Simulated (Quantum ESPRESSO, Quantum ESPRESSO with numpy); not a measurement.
# What limits the mobility in CaF2 (Fluorite)

Aim: how strongly do carriers in CaF2 (Fluorite) couple to the lattice, and what mobility can be expected?

Main program and level: Quantum ESPRESSO 7.5; DFT LDA, scalar-relativistic, plane waves, PseudoDojo norm-conserving pseudopotentials.

**What experiment says.**

For CaF2, fluorite (Bridgman-grown crystal machined into a cylinder, 81 K), “Microwave characterisation of CaF2 at cryogenic temperatures using a dielectric resonator technique” (2012, arxiv:1209.0110) gives, by TE011 dielectric resonator: static dielectric constant (real relative permittivity at 29.25 GHz, 81 K) 6.505 ± 0.026 [Microwave value at 29.25 GHz; uncertainty dominated by sample dimensions].

This is a report of a sequence of runs, with most program output left out.

### 1. The starting structure

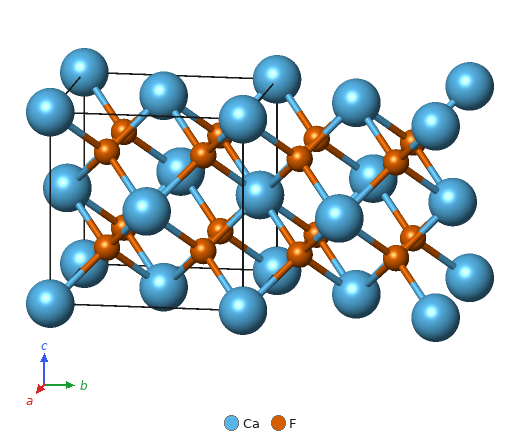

Start, viewed slightly off an axis; calcium blue, fluorine orange. 1×2×1 cells are drawn. This picture shows the conventional cell, with its axes. Some periodic images of atoms are drawn too.

Structure file:

```cif
data_structure
_symmetry_space_group_name_H-M 'Fm-3m'
_symmetry_Int_Tables_number 225
_cell_length_a 5.4620
_cell_length_b 5.4620
_cell_length_c 5.4620
_cell_angle_alpha 90.000
_cell_angle_beta 90.000
_cell_angle_gamma 90.000
_cell_volume 162.95
loop_
_atom_site_label
_atom_site_type_symbol
_atom_site_symmetry_multiplicity
_atom_site_Wyckoff_symbol
_atom_site_fract_x
_atom_site_fract_y
_atom_site_fract_z
_atom_site_occupancy
Ca1 Ca 4 a 0.00000 0.00000 0.00000 1
F1 F 8 c 0.25000 0.75000 0.75000 1
```

### 2. Ground state

The self-consistent density of the unstrained cell, on which its band runs build.

scf.in reads:

```
 &control
    calculation='scf',
    prefix='x',
    outdir='./tmp',
    pseudo_dir='./pseudo',
    tprnfor=.true.,
    tstress=.true.,
 /
 &system
    ibrav=0,
    nat=3,
    ntyp=2,
    ecutwfc=84.0,
    occupations='fixed',
    nbnd=14,
 /
 &electrons
    conv_thr=1.0d-12,
    mixing_beta=0.7,
    electron_maxstep=100,
 /
ATOMIC_SPECIES
 Ca     40.0780  Ca.upf
 F      18.9984  F.upf
CELL_PARAMETERS angstrom
     0.000000000    2.731000000    2.731000000
     2.731000000    0.000000000    2.731000000
     2.731000000    2.731000000    0.000000000
ATOMIC_POSITIONS crystal
 Ca     0.000000000   0.000000000   0.000000000
 F      0.250000000   0.250000000   0.250000000
 F      0.750000000   0.750000000   0.750000000
K_POINTS automatic
 8 8 8 0 0 0
```

On the command line:

```bash
> OMP_NUM_THREADS=1 mpirun -n 8 pw.x -nk 8 -in scf.in > scf.out
```

The job ended after 4.3 s (8 MPI ranks of Intel Xeon 6975P-C (Granite Rapids), shared host; peak memory 0.08 GiB).

This step gave:

```yaml
free_energy: -2397.3337 eV
energy_per_atom: -799.1112 eV
volume_per_atom: 13.58 Å³
pressure: -6.708 GPa
gap_on_the_ground_state_mesh: 6.947 eV
```

At this level the gap is 6.95 eV on the k-mesh of the self-consistent run, which can miss the band edges.

### 3. Effective masses

The curvature is taken from levels at small steps around each extremum, in 13 directions and at two step lengths.

bands.in reads:

```
 &control
  verbosity = 'high'
    calculation='bands',
    prefix='x',
    outdir='./tmp',
    pseudo_dir='./pseudo',
 /
 &system
  nbnd = 21
    ibrav=0,
    nat=3,
    ntyp=2,
    ecutwfc=84.0,
    occupations='fixed',
 /
 &electrons
  diago_full_acc = .true.
  diago_thr_init = 1.0d-9
    conv_thr=1.0d-12,
    mixing_beta=0.7,
    electron_maxstep=100,
 /
ATOMIC_SPECIES
 Ca     40.0780  Ca.upf
 F      18.9984  F.upf
CELL_PARAMETERS angstrom
     0.000000000    2.731000000    2.731000000
     2.731000000    0.000000000    2.731000000
     2.731000000    2.731000000    0.000000000
ATOMIC_POSITIONS crystal
 Ca     0.000000000   0.000000000   0.000000000
 F      0.250000000   0.250000000   0.250000000
 F      0.750000000   0.750000000   0.750000000
K_POINTS crystal
 159
   0.000000000  0.000000000  0.000000000 1
   0.000000000  0.003477217  0.003477217 1
   0.003477217  0.000000000  0.003477217 1
   0.003477217  0.003477217  0.000000000 1
   0.002458764  0.002458764  0.004917528 1
  -0.002458764  0.002458764  0.000000000 1
   0.002458764  0.004917528  0.002458764 1
  -0.002458764  0.000000000  0.002458764 1
      [... 151 more points cut here ...]
```

On the command line:

```bash
> OMP_NUM_THREADS=1 mpirun -n 8 pw.x -nk 8 -in bands.in > bands.out
```

Run time: 9.7 s. Hardware: 8 MPI ranks; peak memory 0.08 GiB.

This step gave:

```yaml
gap: 6.948 eV
least_direct_gap_at_the_extrema: 7.206 eV
```

Principal masses from central differences at 0.008 and 0.03 1/Å; none where several bands meet, where no mass tensor could be fitted or where the gap at the point is too small for a parabola; 0.04 and 0.08 1/Å away from Γ, extrapolated to zero step, since the plane-wave count jumps with k. Band extrema:

| band | point | k1 | k2 | k3 | valleys in the zone | degeneracy | E - E_VBM (eV) | direct gap there (eV) | m1 (m_e) | m2 (m_e) | m3 (m_e) | DOS mass of one valley (m_e) | conductivity mass (m_e) | non-parabolicity (1/eV) |
| --- | --- | --- | --- | --- | --- | --- | --- | --- | --- | --- | --- | --- | --- | --- |
| conduction | Γ | 0 | 0 | 0 | 1 | 1 | 6.948 | 7.206 | 0.545 | 0.545 | 0.545 | 0.545 | 0.545 | - |
| conduction | X | 0 | 0.5 | 0.5 | 3 | 1 | 7.899 | 7.899 | 1.55 | 1.87 | 1.87 | 1.75 | 1.75 | - |
| valence | X | 0 | 0.5 | 0.5 | 3 | 1 | 0 | 7.899 | 0.783 | 7.24 | 7.24 | 3.45 | 1.93 | - |

The refined gap is 6.948 eV, within a few meV of the value on the ground-state mesh.

### 4. Deformation potentials

Levels of different cells share no zero. Differences between bands need none; single edges are taken against the potential at the nuclei and a deep semicore band.

This step: DFT LDA, scalar-relativistic, plane waves, PseudoDojo norm-conserving pseudopotentials (Quantum ESPRESSO with numpy post-processing).

This step gave:

```
bulk modulus                            : 70 GPa
conduction volume potential             : -0.96 eV, from the deepest semicore band
valence volume potential                : 4.933 eV, from the deepest semicore band
C11                                     : 147.8 GPa
C12                                     : 30.7 GPa
C44                                     : 30 GPa
effective acoustic potentials           : 0.96 eV, electrons, as the scattering model takes them: the volume part, with a shear part where a uniaxial potential or b and d were obtained; below cubic symmetry the r.m.s. over the strain directions that were run, each counted once
volume deformation potential of the gap : -5.893 eV, dE_gap/dlnV
pressure coefficient of the gap         : 84.2 meV/GPa
```

Central differences at +-0.01; hydro per unit volume strain; trig: xy = yz = xz; mean over a degenerate set; potential at the nuclei: smooth potential under a Gaussian of 0.2 Å, mean over atoms; neither reference gives absolute potentials. Deformation, by row:

| strain | band | point | kx (Å⁻¹) | ky (Å⁻¹) | kz (Å⁻¹) | dE/d(strain), from the electrostatic potential at the nuclei (eV) | the same from the deepest semicore band (eV) | lowest branch less the mean (eV) | highest branch less the mean (eV) |
| --- | --- | --- | --- | --- | --- | --- | --- | --- | --- |
| hydro | conduction | Γ | 0 | 0 | 0 | -4.329 | -0.96 | - | - |
| hydro | valence | X | -1.15 | 0 | 0 | 1.564 | 4.933 | - | - |
| zz | conduction | Γ | 0 | 0 | 0 | -4.329 | -0.954 | - | - |
| zz | valence | X | -1.15 | 0 | 0 | 3.439 | 6.814 | - | - |
| zz | valence | X | 0 | 0 | -1.15 | -2.192 | 1.183 | - | - |
| trig | conduction | Γ | 0 | 0 | 0 | -0.006 | -0.031 | - | - |
| trig | valence | X | -1.15 | 0 | 0 | -0.03 | -0.055 | - | - |

One per cent more volume, by uniform scaling, moves the gap of 6.95 eV by -59 meV.

### 5. Zone-centre phonons and dielectric response

Polar scattering is set by the two dielectric constants and the longitudinal optical modes, which linear response at the zone centre gives.

This step: DFT LDA, scalar-relativistic, plane waves, PseudoDojo norm-conserving pseudopotentials (Quantum ESPRESSO 7.5).

ph.in reads:

```
phonons
 &inputph
    prefix='x',
    outdir='./tmp',
    fildyn='g.dyn',
    tr2_ph=1.0d-16,
    epsil=.true.,
 /
0.000000000 0.000000000 0.000000000
```

scf.in is that of step 2.

On the command line:

```bash
> OMP_NUM_THREADS=1 mpirun -n 8 ph.x -nk 8 -in ph.in > ph.out
```

It took 65 s on 8 MPI ranks; peak memory 0.32 GiB.

ε∞:

```
2.31 0.00 0.00
0.00 2.31 0.00
0.00 0.00 2.31
```

Born charge (rows field, columns displacement), before the sum rule (e), principal values of the symmetric part by kind of site:

| atom | atoms with these values | low | middle | high | mean |
| --- | --- | --- | --- | --- | --- |
| Ca1 | 1 | 2.36 | 2.36 | 2.36 | 2.36 |
| F2 | 2 | -1.18 | -1.18 | -1.18 | -1.18 |

In full for Ca1:

```
2.36 0.00 0.00
0.00 2.36 0.00
0.00 0.00 2.36
```

Normalised displacements of the dynamical-matrix file; no sum rule. The modes at Γ (shares of kinetic energy by element, %):

| mode | frequency (cm⁻¹) | symmetry | Ca % | F % |
| --- | --- | --- | --- | --- |
| 1 | 3.5 | T_1u G_15 G_4- I | 51 | 49 |
| 2 | 3.5 | T_1u G_15 G_4- I | 51 | 49 |
| 3 | 3.5 | T_1u G_15 G_4- I | 51 | 49 |
| 4 | 222.7 | T_1u G_15 G_4- I | 49 | 51 |
| 5 | 222.7 | T_1u G_15 G_4- I | 49 | 51 |
| 6 | 222.7 | T_1u G_15 G_4- I | 49 | 51 |
| 7 | 297.5 | T_2g G_25' G_5+ R | 0 | 100 |
| 8 | 297.5 | T_2g G_25' G_5+ R | 0 | 100 |
| 9 | 297.5 | T_2g G_25' G_5+ R | 0 | 100 |

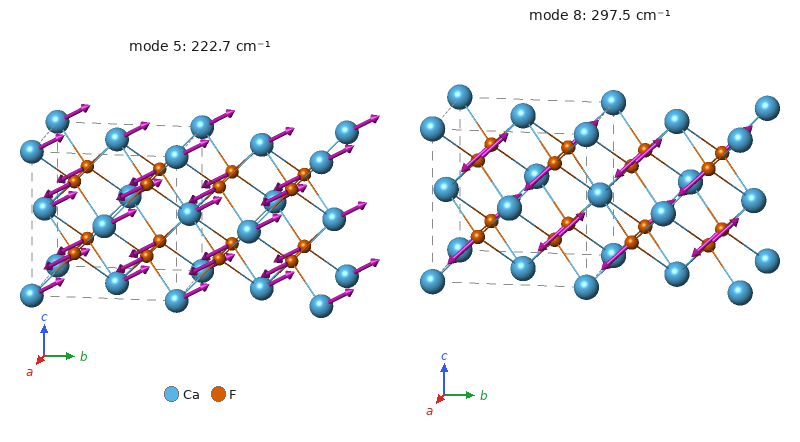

Displacement patterns of modes 5 and 8 at Γ; arrows are exaggerated. 1×2×1 conventional cells are drawn. Some periodic images of atoms are drawn too.

### 6. Modes, infrared intensities and the static constant

The dynamical matrix is diagonalised with the sum rule, and the modes' dipoles give the ionic part of the static constant.

dynmat.in reads:

```
 &input
    fildyn='g.dyn',
    asr='simple',
    fileig='dynmat.eig',
    lperm=.true.,
 /
```

On the command line:

```bash
> dynmat.x -in dynmat.in > dynmat.out
```

Elapsed: 0.64 s, on 1 thread; peak memory 0.32 GiB.

Unit eigenvectors of the mass-weighted matrix after the sum rule; no LO-TO term. The modes at Γ (shares of kinetic energy by element, %):

| mode | frequency (cm⁻¹) | symmetry | Ca % | F % |
| --- | --- | --- | --- | --- |
| 1 | 0.0 | T_1u G_15 G_4- I | 51 | 49 |
| 2 | 0.0 | T_1u G_15 G_4- I | 51 | 49 |
| 3 | 0.0 | T_1u G_15 G_4- I | 51 | 49 |
| 4 | 222.6 | T_1u G_15 G_4- I | 49 | 51 |
| 5 | 222.6 | T_1u G_15 G_4- I | 49 | 51 |
| 6 | 222.6 | T_1u G_15 G_4- I | 49 | 51 |
| 7 | 297.5 | T_2g G_25' G_5+ R | 0 | 100 |
| 8 | 297.5 | T_2g G_25' G_5+ R | 0 | 100 |
| 9 | 297.5 | T_2g G_25' G_5+ R | 0 | 100 |

Each mode apart, no LO-TO term. Infrared lines, with heights relative to the strongest:

| position (cm⁻¹) | lines merged | label | IR intensity, relative |
| --- | --- | --- | --- |
| 223 | 3 | T_1u G_15 G_4- I | 100 |
| 298 | 3 | T_2g G_25' G_5+ R | 0.0 |

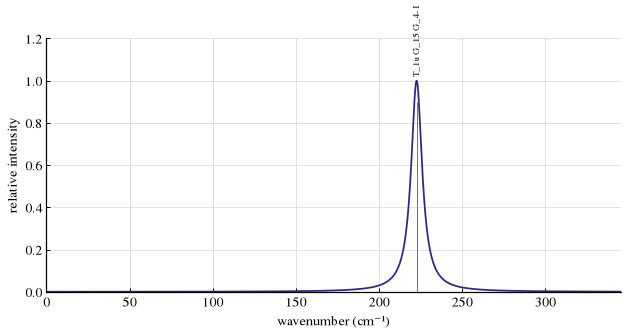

The infrared spectrum, broadened with Lorentzians of width 8 cm⁻¹; bars mark the lines.

ε₀ (ions relaxed, fixed cell):

```
9.29 0.00 0.00
0.00 9.29 0.00
0.00 0.00 9.29
```

### 7. Zone-centre modes with the field of longitudinal waves

dynmat.in reads:

```
 &input
    fildyn='g.dyn',
    asr='simple',
    fileig='dynmat.eig',
    q(1)=1.0,
    q(2)=0.0,
    q(3)=0.0,
 /
```

On the command line:

```bash
> dynmat.x -in dynmat.in > dynmat.out
```

Elapsed: 0.63 s, on 1 thread; peak memory 0.32 GiB.

### 8. Models fed with these numbers

The masses and dielectric data now enter closed formulas: Feynman's polaron for polar coupling.

This step: DFT LDA, scalar-relativistic, plane waves, PseudoDojo norm-conserving pseudopotentials (Quantum ESPRESSO with numpy post-processing).

Numbers from this step:

```yaml
electron_hydrogenic_level: 85.9 meV, effective-mass donor or acceptor, conductivity mass and static constant
electron_bohr_radius: 9.02 Å
```

Isotropic Froehlich model, one effective LO mode; binding, v, w, mass and radius near 0 K, while the mobility takes v and w at 300 K. Polarons, by row:

| carrier | Froehlich alpha | alpha hw (meV) | Feynman binding energy (meV) | v | w | model mass v²/w² (band masses) | radius (Å) | Hellwarth mobility at 300 K (cm²/Vs) |
| --- | --- | --- | --- | --- | --- | --- | --- | --- |
| electron | 3.76 | 208 | 222 | 3.57 | 2.36 | 2.29 | 13.7 | 8.29 |
| hole | 9.46 | 523 | 691 | 11.1 | 1.23 | 81.8 | 2.33 | 0.321 |

Polar modes alone. Table of electron mobility, Hellwarth polaron by temperature:

| temperature (K) | electron mobility, Hellwarth polaron (cm²/Vs) |
| --- | --- |
| 100 | 267 |
| 150 | 43.9 |
| 200 | 18.6 |
| 300 | 8.29 |
| 400 | 5.77 |
| 500 | 4.73 |
| 700 | 3.84 |

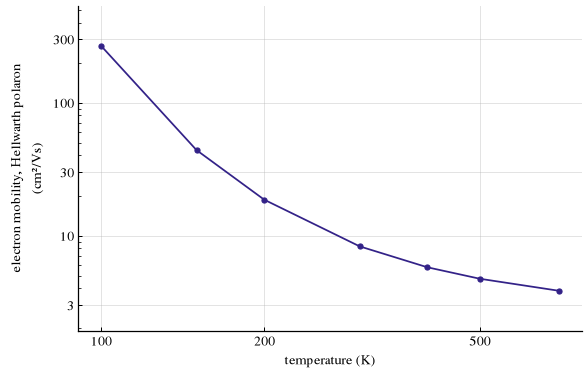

Electron mobility, Hellwarth polaron, plotted against temperature.

Polar modes alone. The hole mobility, Hellwarth polaron by temperature:

| temperature (K) | hole mobility, Hellwarth polaron (cm²/Vs) |
| --- | --- |
| 100 | 38.7 |
| 150 | 4.35 |
| 200 | 1.29 |
| 300 | 0.321 |
| 400 | 0.154 |
| 500 | 0.107 |
| 700 | 0.0864 |

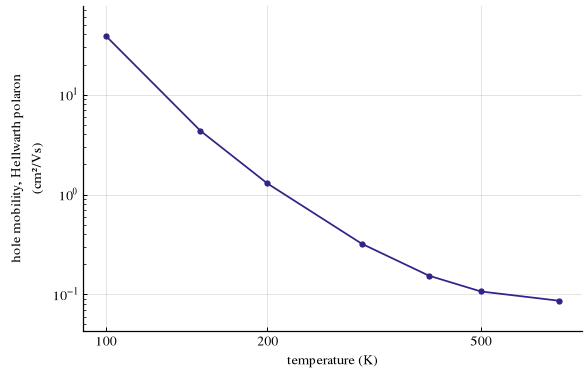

Hole mobility, Hellwarth polaron against temperature.

Formulas: α = (e²/4πε₀ħ)(1/ε∞ − 1/ε₀)√(m/2ħω) with the density-of-states mass of one valley; Feynman's variational v and w at temperature (Ōsaka), with Hellwarth's mobility on the conductivity mass; acoustic rate ∝ D² kT g(E)/C; Brooks–Herring impurities; elastic rates added at each energy, and the polar term solved with its in-scattering on Rode's ladder of energies E ± ħω; hydrogenic level 13.6 eV · m/ε₀² on the conductivity mass.

The models took:

| Quantity | Value |
| --- | --- |
| masses from | DFT LDA, scalar-relativistic, plane waves, PseudoDojo norm-conserving pseudopotentials  |
| coupling from | DFT LDA, scalar-relativistic, plane waves, PseudoDojo norm-conserving pseudopotentials  |
| ε∞ | 2.312  |
| ε static | 9.294  |
| LO energy | 55.34 meV, effective (Hellwarth-Biaggio B) |
| longitudinal modulus | 125 GPa |
| potential reference | deepest semicore band  |
| electron DOS mass | 0.545 m_e, one valley and band |
| electron conductivity mass | 0.545 m_e |
| electron valleys or bands | 1  |
| hole DOS mass | 3.45 m_e, one valley and band |
| hole conductivity mass | 1.93 m_e |
| hole valleys or bands | 3  |

### 9. Summary of results

```json
{
 "electron polaron": "α = 3.76, binding 222 meV, Hellwarth mobility (polar modes) 8.29 cm²/Vs at 300 K",
 "hole polaron": "α = 9.46, binding 691 meV, Hellwarth mobility (polar modes) 0.321 cm²/Vs at 300 K",
 "electron hydrogenic level": "85.9 meV, effective-mass donor or acceptor, conductivity mass and static constant",
 "electron bohr radius": "9.02 Å"
}
```

What this shows: The electron couples with intermediate strength. The hole couples strongly (α over 6): the continuum model fails near the lattice spacing, and a small polaron is likely. No relaxation-time mobility is given for the electron: its polar coupling is too strong for a scattering picture. No relaxation-time mobility is given for the hole: its polar coupling is too strong for a scattering picture. The continuum model cannot tell whether a carrier traps itself on a few atoms, as holes do in many halides and oxides. The polaron radius of the hole lies under the size of the cell, where the continuum picture fails. These are closed-form models on parabolic, isotropic bands, good for trends. They leave out intervalley, optical deformation and piezoelectric scattering, so where polar coupling is weak the mobilities can be several times too high, for holes up to ten times. Semilocal functionals usually give gaps that are too small, and light masses that are too light along with them.

Calculation against experiment:

| quantity | measured | LDA PseudoDojo norm-conserving, Quantum ESPRESSO |
| --- | --- | --- |
| static dielectric constant (mean of the tensor) | 6.505 | 9.29 (+42.9 %) |

Measured values from arxiv:1209.0110 (2012).

**Verdict.** The static dielectric constant is off by +42.9 %: a clear miss. The grades are ours: good and fair within 10 and 25 % for the static dielectric constant. For static dielectric constant the calculation has a static lattice, without zero-point motion or thermal motion (measured at up to 81 K). No cell relaxation is part of this session.

[Launcher and loader lines and one remark on files are left out of these logs.]

[Logs are printed without paths, hosts, clocks, repeated set-up lines and the standing remarks that a program may print on its own settings, such as how far it seeks lower states.]

[Hosts, paths, dates, database ids (printed as entryN), source tags and the programs' standing remarks are cut or masked in the printed files.]
